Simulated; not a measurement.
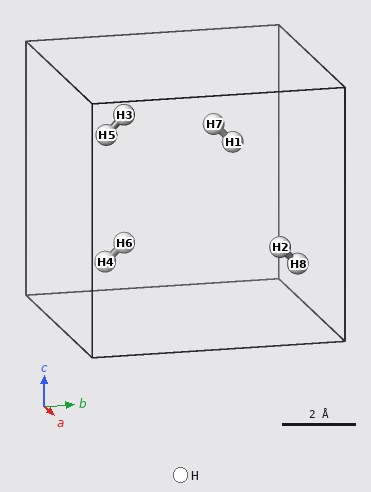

Figure 1. The input geometry (ball-and-stick view of the cell of the calculation, seen slightly off an axis; atoms are numbered from 1 in the order of the input). Near neighbours in the crystal (not all of them lie inside the picture): H has 1 H at 0.74 Å.

Run report: H, single-point calculation

H (8 atoms in the cell), computed with DFT PBE, scalar-relativistic, plane waves, PAW, no spin polarisation.

The structure derives from a Materials Project entry. Figures and captions count atoms from 1; the log counts them from 0 in places.

The input
```yaml
crystal:
  lattice:
    - [7.17722434, 0.0, 0.0]
    - [0.0, 7.18692792, 0.0]
    - [0.0, 0.0, 7.20815403]
  atoms:
    - { symbol: H, position: [0.36553261, 0.72173629, 0.64725933] }
    - { symbol: H, position: [0.86553261, 0.77826371, 0.35274067] }
    - { symbol: H, position: [0.63446739, 0.22173629, 0.85274067] }
    - { symbol: H, position: [0.13446739, 0.27826371, 0.14725933] }
    - { symbol: H, position: [0.64452235, 0.14925896, 0.78027071] }
    - { symbol: H, position: [0.14452235, 0.35074104, 0.21972929] }
    - { symbol: H, position: [0.35547765, 0.64925896, 0.71972929] }
    - { symbol: H, position: [0.85547765, 0.85074104, 0.28027071] }
basis:
  ecutwfc: 420
  fft_grid_basis: typed
kpoints:
  mp_grid: { grid: [6, 6, 6] }
hamiltonian:
  xc: pbe
  pseudopotentials: { kind: paw }
scf:
  occupations: { method: gaussian, width: 0.05 }
  n_extra_bands: 8
output:
  forces: true
  stress: false
  eigenvalues: true
  bader: false
  write_density: false
  volumetric_format: npy
  band_densities:
    - { e_range: [-5.49, -4.88] }
    - { e_range: [4.88, 5.49] }
    - { e_range: [-5.08, -4.86] }
  dos:
    e_range: [-30, 8]
    de: 0.02
    method: { smearing: { sigma: 0.03, scheme: gaussian } }
    projected: { site_lists: { H: [H] } }
checkpoint:
  read: start.run
  write: ck
  compress: false
  write_wavefunctions: false
  write_every: 100000
```

Run on 2 threads of Arm Neoverse N1, 98 GiB of memory available, shared host.

Run as:
```bash
dft run input.yaml --threads 2 --pin off --max-ram 4096MiB --backend cpu --events-out ev --progress --plain --runs-dir out
```

Output
```
scf.n_extra_bands = 8 over 4 filled bands (N_el = 8.0): the run solves 12 bands
Engine: dft, aarch64-unknown-linux-gnu
Pseudopotentials: kind: paw
Pseudopotential: H, paw, valence charge 1, recommended cutoff 420 eV (normal), H.paw
Functional definition: PBE
  parameter kappa = 0.804
  parameter beta = 0.06672455060314922
  exchange = pbe_x(kappa = kappa, mu = beta*pi^2/3)
  correlation = pbe_c(beta = beta)
Crystal: 8 atoms, lattice volume = 371.812 Å³
Basis set: ecut = 420 eV, 7159 PW (Γ), exchange–correlation on 96×100×100 points (8 copies of the dense FFT grid, shifted against one another)
Bands: 12, of which v1, the nominal top of the filled ones, is band 4 counted from 1 (3 counted from 0)
Symmetry: 4 space group operations
Space group: P212121 (ITA 19), of the structure as read, at distance tolerance 7.2e-5 Å
k-points: 64 of 216 (time reversal used)
Non-local potential: H, projectors of the file, l = 0: 2, l = 1: 1
PAW form: soft (Blöchl's): semilocal exchange-correlation on the pseudo side does not see the compensation charge
PAW one-centre angular grid: H, 110 points (default); XC on 64 Gauss nodes
Initial density: read from a saved state, or passed on in memory by an earlier SCF of this step, an earlier step, the calling program or the single point that the run made first
Stability of the state it starts from, as read at its close in the unpolarized treatment: not read negative (Ritz values of 1 − χ₀K, real part plus size of imaginary part, from 0.84 to 1.4, by its mixing steps under the symmetry group of the SCF that read it)
Initial wavefunctions: pseudopotential atomic-orbital guess
Functional: x = pbe(κ = 0.804, μ = 0.2195149727645171), c = pbe(β = 0.06672455060314922)
iter 1 solved again at ethr=2.96e-7 eV; its pass at ethr=3.10e-3 eV (dr2=2.37e-5 eV) is discarded
SCF iter   1: F=—  HF=-126.987407 eV  |F-HF|=—  |Δ(HF+E_count)|=         —  Δρ=5.59e-8  dr2=9.50e-12  ethr=2.96e-7  ⟨swp⟩=3.2  Hψ=7249  notcnv=0
eigensolver tolerance schedule: the retry pair's looser diagonalisation over-reported the residual by 2495704.44 of it (diagonalisation noise at an unbounded share of the residual, at the tolerance the schedule requests for it); recorded, not acted on — ethr = c·dr2/N_el stays at c = 1.0e-1
preconditioner: auto → Resta (q_TF=auto, 1.439 Å⁻¹)  ε∞=1.2  [insulator: Δε(μ)=9.779 eV  Ē_g=11.038 eV  σ=0.050 eV  W_gap=1.00  n_scr=18 (ndim 8)  ℏωp=5.4 eV  f_vac=0.576  D(μ)=0.00/eV (n_scr^D=0)  ε∞_Penn≈1.2  vacuum switching on, ρ_ref=8.8e-3 e/Å³]
SCF iter   2: F=-126.987407 eV  HF=-126.987407 eV  |F-HF|=5.12e-13  |Δ(HF+E_count)|=   4.36e-9  Δρ=6.57e-8  dr2=7.37e-12  ethr=1.00e-12  ⟨swp⟩=6.7  Hψ=3323  notcnv=0
SCF 1 converged in 2 iterations: F = -126.987407 eV  dr2 = 7.37e-12
  greatest PAW one-centre occupation: 0.375 electrons in one spin orbital (limit 2), on the H atom at site 3 (counted from 0), in its partial waves of l = 0
SCF converged after 2 iterations
Free energy (F): -126.987407 eV
Harris-Foulkes:  -126.987407 eV  (|F-HF|=5.12e-13)
Internal energy: -126.987407 eV  (E = F + TS)
E sigma→0 (E₀):  -126.987407 eV
Fermi energy:    -5.055984 eV
--- Per-component energies (eV) ---
  E_band       = -80.030273
  E_kinetic    = 107.716651
  E_local      = -255.495123  (includes V_loc(G=0)·N_el)
  E_nonlocal   = 13.678692
  E_hartree    = 75.058664
  E_xc         = -70.296000
  E_vxc        = -90.312813  (∫ρ·V_xc dr)
  E_paw        = -4.626636  (= ΣΔE_a)
  E_vpaw       = -5.724673  (= ΣTr[D̂ρ^β])
  E_aug_tail   = -0.010355  (compensation charges beyond the density's cutoff)
  E_ewald      = 6.986699
  E_smearing   = -0.000000  (= −TS)
  E_closure    = -0.000000  (closes the sum)
  Σ components = -126.987407   (vs F -126.987407, Δ=0.00e0)
--- Forces (eV/Å), atoms counted from 1 ---
  atom   1  H      0.03270841     0.23330814    -0.23424112
  atom   2  H      0.03270841    -0.23330814     0.23424112
  atom   3  H     -0.03270841     0.23330814     0.23424112
  atom   4  H     -0.03270841    -0.23330814    -0.23424112
  atom   5  H      0.03131186    -0.23397477    -0.23312028
  atom   6  H      0.03131186     0.23397477     0.23312028
  atom   7  H     -0.03131186    -0.23397477     0.23312028
  atom   8  H     -0.03131186     0.23397477    -0.23312028
  max |Σ_I F_I| component: 5.55e-17 eV/Å
--- Band table (eV; the first three rows and the last of 64) ---
  k-point 0: bands = ["-10.1069", "-10.0027", "-9.9603", "-9.9458", "-0.1150", "0.3329", "0.3993", "1.1906", "1.4775", "1.5879", "1.6017", "1.9431"]
  k-point 1: bands = ["-10.1010", "-10.0126", "-9.9564", "-9.9458", "-0.1404", "0.2087", "0.4702", "1.1787", "1.3948", "1.4435", "2.0089", "2.0123"]
  k-point 2: bands = ["-10.0842", "-10.0346", "-9.9505", "-9.9458", "-0.1667", "0.0058", "0.6292", "0.9695", "1.4366", "1.6094", "2.0059", "2.1297"]
  k-point 63: bands = ["-10.0033", "-10.0033", "-10.0033", "-10.0033", "0.1212", "0.1212", "0.1212", "0.1212", "1.6925", "1.6925", "1.6925", "1.6925"]
--- Band densities, each state counted as filled ---
  window                                       electrons  max residual (eV)  cut levels
  e_range: [-5.49, -4.88]                       8.000000             2.3e-6           0
  e_range: [4.88, 5.49]                         5.175926             5.0e-4           0
  e_range: [-5.08, -4.86]                       8.000000             2.3e-6           0
```

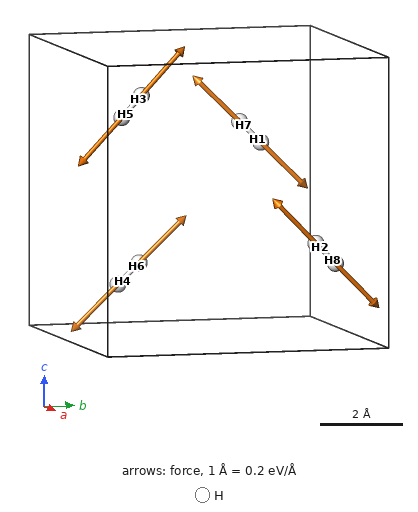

Figure 2. Forces on the atoms as orange arrows (ball-and-stick view of the cell of the calculation, seen slightly off an axis; atoms are numbered from 1 in the order of the input). The largest act on all 8 H atoms (0.33 eV/Å). The geometry is not a stationary point of this energy.

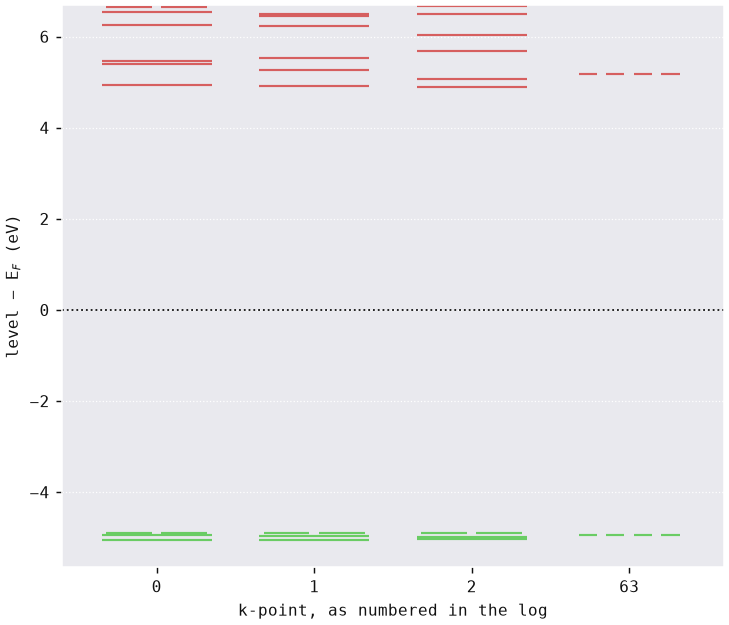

Figure 3. Kohn–Sham levels near the Fermi level (dotted) at the few k-points that the log prints; levels within 0.02 eV of each other stand side by side. Among these points the highest filled and lowest empty levels are 9.78 eV apart, which is the gap on the mesh.

Summary

```tsv
quantity	value
outcome	converged
space group (tolerance 0.01 Å)	P2₁2₁2₁ (19)
electrons treated	8
free energy	−126.9874 eV
Fermi energy	−5.056 eV
gap on the k-point mesh	9.78 eV
largest force (length of the vector)	0.332 eV/Å
wall time	21 s (CPU time 42 s)
peak memory	0.6 GiB
```
